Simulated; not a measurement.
# Zn$_{23}$FeS$_{24}$ (charge +1): geometry relaxation (part 1 of 4)

The run: geometry relaxation of Zn$_{23}$FeS$_{24}$ (defect cell, 48 atoms in the cell, total charge +1). Method and program: DFT PBE, scalar-relativistic, plane waves, PAW, spin-polarised.

The structure derives from a Materials Project entry. It belongs to a series of runs on one base structure; here: Fe on a Zn site (b), charge +1, atoms relaxed at the host's cell, started again with a moment of 1 μB.

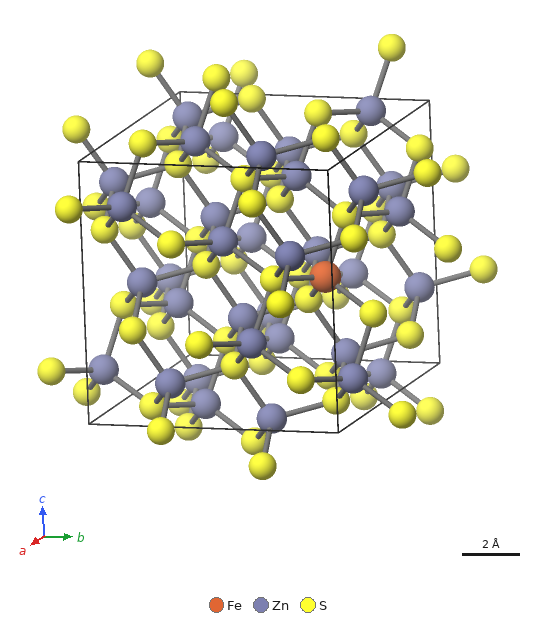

**Figure 1.** The structure as given in the input (ball-and-stick view of the cell of the calculation, seen slightly off an axis; bonded neighbours outside the cell are drawn too). Near neighbours in the crystal (not all of them lie inside the picture): Fe has 4 S at 2.30 Å; Zn has 4 S at 2.34 to 2.41 Å; S has 1 Fe at 2.30 Å and 3 Zn at 2.41 Å; S has 4 Zn at 2.34 to 2.36 Å.

### Input file
```yaml
crystal:
  lattice:
    - [3.844066936, -6.658119241, -6.3046430652]
    - [-7.6881338722, 1.0e-10, -6.3046430652]
    - [3.8440669361, 6.658119241, -6.3046430652]
  atoms:
    - { symbol: Fe, position: [0.6667999757, 0.8334666424, 0.500133309], spin: 1.0 }
    - { symbol: Zn, position: [0.3328255346, 0.4994922013, 0.166158868] }
    - { symbol: Zn, position: [1.0013853682, 0.6667058258, 0.3302335026] }
    - { symbol: Zn, position: [0.4969001693, 0.1680520349, 0.3333724925] }
    - { symbol: Zn, position: [0.5000391591, 0.6635668359, 0.8347187015] }
    - { symbol: Zn, position: [0.1659407128, 0.3332387802, 0.4998324838] }
    - { symbol: Zn, position: [0.8347314179, 0.9987034742, 0.1636659042] }
    - { symbol: Zn, position: [0.1665721135, 0.8331658171, 0.9992740461] }
    - { symbol: Zn, position: [0.8320368075, 0.4969992376, 0.6680647512] }
    - { symbol: Zn, position: [0.6664991504, 0.3326073795, 0.9999054469] }
    - { symbol: Zn, position: [0.3303325709, 1.0013980845, 0.6653701409] }
    - { symbol: Zn, position: [1.000458864, 0.1671255307, 0.8337921974] }
    - { symbol: Zn, position: [0.6689414978, 0.497852156, 0.3328586395] }
    - { symbol: Zn, position: [0.3330658578, 0.1669375568, 0.9997067621] }
    - { symbol: Zn, position: [1.0002708901, 0.3330400954, 0.1663991912] }
    - { symbol: Zn, position: [0.4995253062, 0.8356081644, 0.1645188227] }
    - { symbol: Zn, position: [0.499361864, 0.3330398431, 0.6672270286] }
    - { symbol: Zn, position: [0.1663731764, 1.000560362, 0.3326951973] }
    - { symbol: Zn, position: [0.8338936953, 0.6660285306, 0.9997065097] }
    - { symbol: Zn, position: [0.1663734288, 0.4997325245, 0.8336042234] }
    - { symbol: Zn, position: [0.8351667834, 0.1674293403, 0.5014183052] }
    - { symbol: Zn, position: [0.6680849718, 1.0018334501, 0.834096007] }
    - { symbol: Zn, position: [0.3311854894, 0.6661919729, 0.5022748311] }
    - { symbol: Zn, position: [1.0007626736, 0.8347516385, 0.6685001167] }
    - { symbol: S, position: [0.5452252461, 0.7118919128, 0.3785585794] }
    - { symbol: S, position: [0.2084871003, 0.375153767, 0.0418204336] }
    - { symbol: S, position: [0.8754728133, 0.5419321494, 0.2083447207] }
    - { symbol: S, position: [0.3750113874, 0.0421394799, 0.208598816] }
    - { symbol: S, position: [0.3752654827, 0.541678054, 0.7088061466] }
    - { symbol: S, position: [0.0413609939, 0.2082843533, 0.3748335058] }
    - { symbol: S, position: [0.7081891468, 0.8744394693, 0.0410057912] }
    - { symbol: S, position: [0.0416176867, 0.7081668392, 0.8746943272] }
    - { symbol: S, position: [0.7077728026, 0.3743391246, 0.5415224802] }
    - { symbol: S, position: [0.5415001725, 0.2080276605, 0.87495102] }
    - { symbol: S, position: [0.2076724579, 0.8748558135, 0.5411061359] }
    - { symbol: S, position: [0.8755004637, 0.0421671304, 0.7088337971] }
    - { symbol: S, position: [0.5422094384, 0.3754290116, 0.209199864] }
    - { symbol: S, position: [0.2092517797, 0.0413310768, 0.874731051] }
    - { symbol: S, position: [0.8746644101, 0.2080643843, 0.0425851131] }
    - { symbol: S, position: [0.3758665306, 0.7088761051, 0.0420956783] }
    - { symbol: S, position: [0.3747343544, 0.2085725925, 0.541944248] }
    - { symbol: S, position: [0.0419059258, 0.8752775813, 0.2080676877] }
    - { symbol: S, position: [0.7086109146, 0.5414010211, 0.8752392592] }
    - { symbol: S, position: [0.0413977177, 0.3759184464, 0.7079977434] }
    - { symbol: S, position: [0.7074185861, 0.0368200482, 0.3777547167] }
    - { symbol: S, position: [0.5444213833, 0.8740852528, 0.7034867149] }
    - { symbol: S, position: [0.208762345, 0.5425331973, 0.3755427718] }
    - { symbol: S, position: [0.8701533815, 0.71108805, 0.5407519195] }
  host:
    lattice:
      - [3.8440669361, 0.0, 0.0]
      - [-1.922033468, 3.3290596205, 0.0]
      - [0.0, 0.0, 6.3046430652]
    atoms:
      - { symbol: Zn, position: [0.3333333333, 0.6666666667, 0.0002666738] }
      - { symbol: Zn, position: [0.6666666667, 0.3333333333, 0.5002666738] }
      - { symbol: S, position: [0.3333333333, 0.6666666667, 0.3747333262] }
      - { symbol: S, position: [0.6666666667, 0.3333333333, 0.8747333262] }
total_charge: 1
basis:
  ecutwfc: 420
  xc_grid: 2
kpoints:
  mp_grid: { grid: [2, 2, 2], shift: [0.5, 0.5, 0.5] }
hamiltonian:
  xc: pbe
scf:
  occupations: { method: gaussian, width: 0.01 }
output:
  forces: true
  stress: false
  eigenvalues: true
  populations: true
  charged_corrections:
    defect_position: [0.66657778, 0.83324444, 0.49991111]
    epsilon: [[9.0008, 0.0, 0.0], [0.0, 9.0008, 0.0], [0.0, 0.0, 9.6063]]
  write_density: true
  write_potential: true
  elf: true
  volumetric_format: npy
magnetization:
  spin_polarized: true
relax:
  adjacent_minimum: "off"
  f_tol: 0.025
  max_steps: 45
```

Launched with:
```bash
dft run input.yaml --threads 4 --pin off --max-ram 10240MiB --backend cpu --events-out ev --progress --plain --runs-dir out
```

### Output
```
Engine: dft, x86_64-unknown-linux-gnu
Pseudopotentials: kind: paw
Pseudopotential: Fe, paw, valence charge 16, recommended cutoff 420 eV (normal), Fe.paw
Pseudopotential: Zn, paw, valence charge 12, recommended cutoff 420 eV (normal), Zn.paw
Pseudopotential: S, paw, valence charge 6, recommended cutoff 420 eV (normal), S.paw
Functional definition: PBE
  parameter kappa = 0.804
  parameter beta = 0.06672455060314922
  exchange = pbe_x(kappa = kappa, mu = beta*pi^2/3)
  correlation = pbe_c(beta = beta)
Crystal: 48 atoms, lattice volume = 968.176 Å³
Basis set: ecut = 420 eV, 18939 PW (Γ), exchange–correlation on 144×144×144 points (8 copies of the dense FFT grid, shifted against one another)
Bands: 266, of which v1, the nominal top of the filled ones, is band 218 counted from 1 (217 counted from 0)
Symmetry: 3 space group operations
Space group: R3 (ITA 146), of the structure as read, at distance tolerance 9.9e-5 Å
Magnetic group: BNS 146.10 (UNI 1240), of the structure as read, at distance tolerance 9.9e-5 Å
k-points: 2 of 8 (time reversal used)
Non-local potential: Fe, projectors of the file, l = 0: 3, l = 1: 2, l = 2: 3, l = 3: 1
Non-local potential: Zn, projectors of the file, l = 0: 2, l = 1: 2, l = 2: 3, l = 3: 1
Non-local potential: S, projectors of the file, l = 0: 2, l = 1: 2, l = 2: 2
PAW form: soft (Blöchl's): semilocal exchange-correlation on the pseudo side does not see the compensation charge
PAW one-centre angular grid: Fe, 590 points (default); XC on 64 Gauss nodes
PAW one-centre angular grid: Zn, 590 points (default); XC on 64 Gauss nodes
PAW one-centre angular grid: S, 110 points (default); XC on 64 Gauss nodes
Initial density: superposition of atomic densities (chi_scale 0.1, normalization cell, long waves kept (reshape's long-wave potential 0.22 eV rms))
Starting moments: Σ|m| = 1 μB on 1 of 48 sites
Initial wavefunctions: pseudopotential atomic-orbital guess
Functional: x = pbe(κ = 0.804, μ = 0.2195149727645171), c = pbe(β = 0.06672455060314922)
SCF iter   1: F=—  HF=-102514.245278 eV  |F-HF|=—  |Δ(HF+E_count)|=         —  Δρ=2.79e-2 (↑2.69e-2 ↓2.79e-2)  dr2=1.59e1  dr2_m=1.20e0  M=1.338 μB ∫|m|=1.757 μB  β_m=0.30  ethr=3.10e-3  ⟨swp⟩=6.0  Hψ=3880  notcnv=0  defer=53
Mixer restart at iter 1: flushing history
preconditioner: auto → Resta (q_TF=auto, 2.388 Å⁻¹)  ε∞=6.2  [insulator: Δε(μ)=0.015 eV  Ē_g=10.848 eV  σ=0.010 eV  W_gap=0.56  n_scr=214 (ndim 8)  ℏωp=24.7 eV  f_vac=0.009  D(μ)=52.82/eV (n_scr^D=504)  ε∞_Penn≈6.2]
spin=Collinear: Resta preconditioning applied to the charge; magnetization (m = ρ↑ − ρ↓) channel mixes plain (no charge-response kernel on spin).
SCF iter   2: F=—  HF=-102511.223022 eV  |F-HF|=—  |Δ(HF+E_count)|=    3.02e0  Δρ=1.64e-2 (↑1.61e-2 ↓1.64e-2)  dr2=5.83e0  dr2_m=5.29e-1  M=1.092 μB ∫|m|=1.728 μB  β_m=0.47  ethr=3.10e-3  ⟨swp⟩=3.0  Hψ=2007  notcnv=0  defer=167
SCF iter   3: F=—  HF=-102510.583951 eV  |F-HF|=—  |Δ(HF+E_count)|=   6.39e-1  Δρ=6.90e-3 (↑6.66e-3 ↓6.90e-3)  dr2=1.18e0  dr2_m=6.04e-2  M=1.000 μB ∫|m|=1.813 μB  β_m=0.50  ethr=1.34e-3  ⟨swp⟩=3.0  Hψ=2125  notcnv=0  defer=168
SCF iter   4: F=—  HF=-102510.481774 eV  |F-HF|=—  |Δ(HF+E_count)|=   1.02e-1  Δρ=3.53e-3 (↑3.53e-3 ↓2.78e-3)  dr2=3.59e-1  dr2_m=2.47e-2  M=1.000 μB ∫|m|=1.849 μB  β_m=0.58  ethr=2.71e-4  ⟨swp⟩=3.0  Hψ=1968  notcnv=0  defer=168
SCF iter   5: F=—  HF=-102510.568517 eV  |F-HF|=—  |Δ(HF+E_count)|=   8.67e-2  Δρ=2.37e-3 (↑2.23e-3 ↓2.37e-3)  dr2=8.01e-2  dr2_m=2.02e-2  M=1.000 μB ∫|m|=1.868 μB  β_m=0.68  ethr=8.24e-5  ⟨swp⟩=3.0  Hψ=2134  notcnv=0  defer=168
SCF iter   6: F=—  HF=-102512.926012 eV  |F-HF|=—  |Δ(HF+E_count)|=         —  Δρ=3.23e-2 (↑3.02e-2 ↓3.23e-2)  dr2=3.03e-1  dr2_m=8.33e0  M=5.000 μB ∫|m|=5.003 μB  β_m=1.00  ethr=1.84e-5  ⟨swp⟩=3.0  Hψ=1977  notcnv=0  defer=168  κ⁻¹=3.9e-3(r=4)
SCF iter   7: F=—  HF=-102514.399574 eV  |F-HF|=—  |Δ(HF+E_count)|=    1.47e0  Δρ=1.64e-2 (↑1.64e-2 ↓1.27e-2)  dr2=3.14e0  dr2_m=5.77e-1  M=5.000 μB ∫|m|=5.023 μB  β_m=0.68  ethr=1.15e-5  ⟨swp⟩=5.0  Hψ=3535  notcnv=0  defer=168
SCF iter   8: F=—  HF=-102511.819708 eV  |F-HF|=—  |Δ(HF+E_count)|=    2.58e0  Δρ=4.78e-3 (↑4.78e-3 ↓4.77e-3)  dr2=3.83e-2  dr2_m=1.90e-1  M=5.000 μB ∫|m|=5.028 μB  β_m=0.84  ethr=1.15e-5  ⟨swp⟩=4.8  Hψ=3703  notcnv=0  defer=171
SCF iter   9: F=—  HF=-102511.819652 eV  |F-HF|=—  |Δ(HF+E_count)|=         —  Δρ=2.15e-3 (↑2.15e-3 ↓9.57e-4)  dr2=2.85e-2  dr2_m=1.32e-2  M=5.000 μB ∫|m|=5.029 μB  β_m=0.84  ethr=8.81e-6  ⟨swp⟩=3.0  Hψ=1980  notcnv=0  defer=171
SCF iter  10: F=—  HF=-102511.814580 eV  |F-HF|=—  |Δ(HF+E_count)|=   5.07e-3  Δρ=6.71e-4 (↑6.71e-4 ↓5.50e-4)  dr2=1.01e-2  dr2_m=1.83e-4  M=5.000 μB ∫|m|=5.030 μB  β_m=0.78  ethr=6.54e-6  ⟨swp⟩=2.5  Hψ=2047  notcnv=0  defer=171
SCF iter  11: F=—  HF=-102511.814547 eV  |F-HF|=—  |Δ(HF+E_count)|=   3.34e-5  Δρ=3.43e-4 (↑3.43e-4 ↓3.36e-4)  dr2=2.66e-3  dr2_m=6.45e-5  M=5.000 μB ∫|m|=5.030 μB  β_m=0.62  ethr=2.31e-6  ⟨swp⟩=2.5  Hψ=1967  notcnv=0  defer=171
SCF iter  12: F=—  HF=-102511.813603 eV  |F-HF|=—  |Δ(HF+E_count)|=   9.43e-4  Δρ=1.14e-4 (↑7.64e-5 ↓1.14e-4)  dr2=1.94e-4  dr2_m=3.66e-5  M=5.000 μB ∫|m|=5.030 μB  β_m=0.81  ethr=6.12e-7  ⟨swp⟩=2.0  Hψ=1948  notcnv=0  defer=171
SCF iter  13: F=—  HF=-102511.813739 eV  |F-HF|=—  |Δ(HF+E_count)|=   1.36e-4  Δρ=5.68e-5 (↑5.68e-5 ↓2.29e-5)  dr2=3.74e-5  dr2_m=5.74e-6  M=5.000 μB ∫|m|=5.030 μB  β_m=0.78  ethr=4.46e-8  ⟨swp⟩=2.0  Hψ=1944  notcnv=0  defer=171
SCF iter  14: F=—  HF=-102511.813746 eV  |F-HF|=—  |Δ(HF+E_count)|=   6.43e-6  Δρ=1.16e-5 (↑1.16e-5 ↓6.87e-6)  dr2=3.35e-6  dr2_m=1.92e-7  M=5.000 μB ∫|m|=5.030 μB  β_m=0.89  ethr=8.59e-9  ⟨swp⟩=2.0  Hψ=1934  notcnv=0  defer=171
SCF iter  15: F=-102511.813747 eV  HF=-102511.813749 eV  |F-HF|=1.95e-6  |Δ(HF+E_count)|=   3.48e-6  Δρ=9.19e-6 (↑5.59e-6 ↓9.19e-6)  dr2=1.58e-6  dr2_m=1.11e-7  M=5.000 μB ∫|m|=5.030 μB  ethr=7.71e-10  ⟨swp⟩=17.2  Hψ=10287  notcnv=0
SCF 1 converged in 15 iterations: F = -102511.813747 eV  dr2 = 1.58e-6
  greatest PAW one-centre occupation: 1.003 electrons in one spin orbital (limit 2), on the Fe atom at site 0 (counted from 0), in its partial waves of l = 1
relax step   1: F+E_penalty+E_count = -102511.81374717 eV  Δ(F+E_penalty+E_count) = +0.000e0 eV  max|allowed force component| = 1.549e-2 eV/Å  Δτ_max = 0.0000 Å  (15 SCF iters, dr2 threshold 1.56e-5 eV, accepted)
Initial density: handed on by an earlier stage of this run
Starting moments: Σ|m| = 1 μB on 1 of 48 sites; this step starts from the density that it was given
Initial wavefunctions: those handed on with the density
iter 1 solved again at ethr=1.79e-10 eV; its pass at ethr=3.10e-3 eV (dr2=7.79e-7 eV) is discarded
SCF iter   1: F=—  HF=-102511.813749 eV  |F-HF|=—  |Δ(HF+E_count)|=         —  Δρ=5.71e-6 (↑5.58e-6 ↓5.71e-6)  dr2=7.80e-7  dr2_m=2.39e-9  M=5.000 μB ∫|m|=5.030 μB  β_m=0.65  ethr=1.79e-10  ⟨swp⟩=1.0  Hψ=2480  notcnv=0
preconditioner: auto → Resta (q_TF=auto, 2.388 Å⁻¹)  ε∞=6.8  [insulator: Δε(μ)=0.605 eV  Ē_g=10.258 eV  σ=0.010 eV  W_gap=1.00  n_scr=214 (ndim 8)  ℏωp=24.7 eV  f_vac=0.043  D(μ)=0.00/eV (n_scr^D=0)  ε∞_Penn≈6.8]
spin=Collinear: Resta preconditioning applied to the charge; magnetization (m = ρ↑ − ρ↓) channel mixes plain (no charge-response kernel on spin).
SCF iter   2: F=—  HF=-102511.813749 eV  |F-HF|=—  |Δ(HF+E_count)|=   6.15e-8  Δρ=4.91e-6 (↑4.74e-6 ↓4.91e-6)  dr2=5.40e-7  dr2_m=1.92e-9  M=5.000 μB ∫|m|=5.030 μB  β_m=0.33  ethr=1.79e-10  ⟨swp⟩=2.0  Hψ=1822  notcnv=0
SCF iter   3: F=—  HF=-102511.813749 eV  |F-HF|=—  |Δ(HF+E_count)|=   3.37e-7  Δρ=1.24e-6 (↑9.40e-7 ↓1.24e-6)  dr2=7.46e-8  dr2_m=1.95e-9  M=5.000 μB ∫|m|=5.030 μB  β_m=0.67  ethr=1.24e-10  ⟨swp⟩=2.0  Hψ=1822  notcnv=0
SCF iter   4: F=-102511.813749 eV  HF=-102511.813749 eV  |F-HF|=3.74e-9  |Δ(HF+E_count)|=   1.56e-7  Δρ=5.64e-7 (↑5.64e-7 ↓5.19e-7)  dr2=6.20e-9  dr2_m=1.03e-10  M=5.000 μB ∫|m|=5.030 μB  ethr=1.72e-11  ⟨swp⟩=5.8  Hψ=6623  notcnv=0
SCF 2 converged in 4 iterations: F = -102511.813749 eV  dr2 = 6.20e-9
relax step   2: F+E_penalty+E_count = -102511.81374891 eV  Δ(F+E_penalty+E_count) = -1.740e-6 eV  max|allowed force component| = 1.550e-2 eV/Å  Δτ_max = 0.0000 Å  (4 SCF iters, accepted)
```

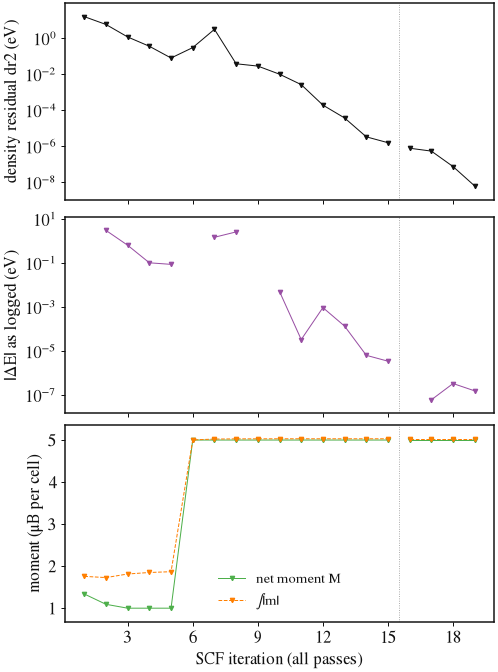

**Figure 2.** Convergence of the self-consistent field: density residual dr2, size of the energy change and magnetic moment against the SCF iteration. The dotted lines part the SCF passes of the relaxation: geometry steps, rejected trials and re-solves on a re-selected basis. The passes take 15 and 4 iterations. The net moment goes from 1.3 to 5.0 μB per cell.

```
SCF converged after 4 iterations
Magnetization: 5.0000 μB (220.0000 up, 215.0000 down)
Absolute magnetization: 5.0296 μB (∫|ρ↑−ρ↓|, with the PAW one-centre terms)
Spin contamination: 0.0136 ħ² per cell (⟨S²⟩ above its minimum at these occupations)
Per-site moments (μB) at R_I (Å): [(3.467671236377281, 0.9485255288968035), (0.0020056675783963456, 0.9700879415998763), (0.008407109933209573, 0.9665173887478378), (0.008407109933209521, 0.9665173887478372), (0.008407109933209677, 0.966517388747837), (0.0015302242474594587, 0.9710219260032501), (0.008581851450014428, 0.9669571431944587), (0.00153022424745965, 0.9710219260032514), (0.008581851450014668, 0.9669571431944592), (0.0015302242474597642, 0.971021926003251), (0.008581851450014777, 0.9669571431944581), (0.002101823195689321, 0.9738252352672488), (0.00810290040898243, 0.9665895352184323), (0.0005269565429974776, 0.970759072790449), (0.0005269565429972005, 0.9707590727904486), (0.008102900408982086, 0.9665895352184314), (0.0004019300602573251, 0.969822746030008), (0.0004019300602571548, 0.9698227460300087), (0.00040193006025735666, 0.9698227460300078), (0.0005269565429971249, 0.970759072790448), (0.00814314266598608, 0.9661777802102255), (0.008143142665985478, 0.966177780210225), (0.008102900408982901, 0.9665895352184312), (0.008143142665985518, 0.9661777802102262), (0.12435077358655354, 0.9485255288968035), (0.0025900732042916613, 0.9700879415998763), (0.005573049655624884, 0.9665895352184323), (0.0055730496556248765, 0.9665895352184314), (0.005573049655625049, 0.9665895352184312), (0.005988426052740138, 0.9661777802102255), (0.009047578949143667, 0.9676905398896191), (0.005988426052740324, 0.9661777802102262), (0.009047578949143473, 0.9676905398896185), (0.005988426052739971, 0.966177780210225), (0.009047578949144491, 0.9676905398896187), (0.005259010165073735, 0.9676305340723163), (0.01683359389235381, 0.9696409655534279), (0.010056664264144493, 0.9669571431944581), (0.010056664264144291, 0.9669571431944587), (0.016833593892353543, 0.9696409655534288), (0.00570866805567648, 0.9665173887478372), (0.005708668055677005, 0.9665173887478378), (0.005708668055676363, 0.966517388747837), (0.010056664264144748, 0.9669571431944592), (0.1217028964953184, 0.9488586876596086), (0.12170289649531853, 0.9488586876596089), (0.01683359389235357, 0.9696409655534288), (0.12170289649531783, 0.9488586876596088)]
Free energy (F): -102511.813749 eV
Harris-Foulkes:  -102511.813749 eV  (|F-HF|=3.74e-9)
Internal energy: -102511.813749 eV  (E = F + TS)
E sigma→0 (E₀):  -102511.813749 eV
Fermi energy:    5.790213 eV
--- Per-component energies (eV) ---
  E_band       = -385.609248
  E_kinetic    = 5903.276987
  E_local      = -50779.508674  (includes V_loc(G=0)·N_el)
  E_nonlocal   = 15038.284933
  E_hartree    = 21222.684199
  E_xc         = -5585.865594
  E_vxc        = -3422.041605  (∫ρ·V_xc dr)
  E_paw        = -57830.372480  (= ΣΔE_a)
  E_vpaw       = -9570.979791  (= ΣTr[D̂ρ^β])
  E_aug_tail   = -0.007286  (compensation charges beyond the density's cutoff)
  E_ewald      = -30480.305834
  E_smearing   = -0.000000  (= −TS)
  E_closure    = -0.000000  (closes the sum)
  E_deformation_potential = 11.671211  (in the stress; not in F)
  Σ components = -102511.813749   (vs F -102511.813749, Δ=0.00e0)
```

Run time: a run of the PBE relaxation behind this (48 atoms in its input) needed 5.1 min of wall time on 4 threads of Arm Neoverse V1, with a peak memory of 4.5 GiB. The machine was shared, and the program was a development build.
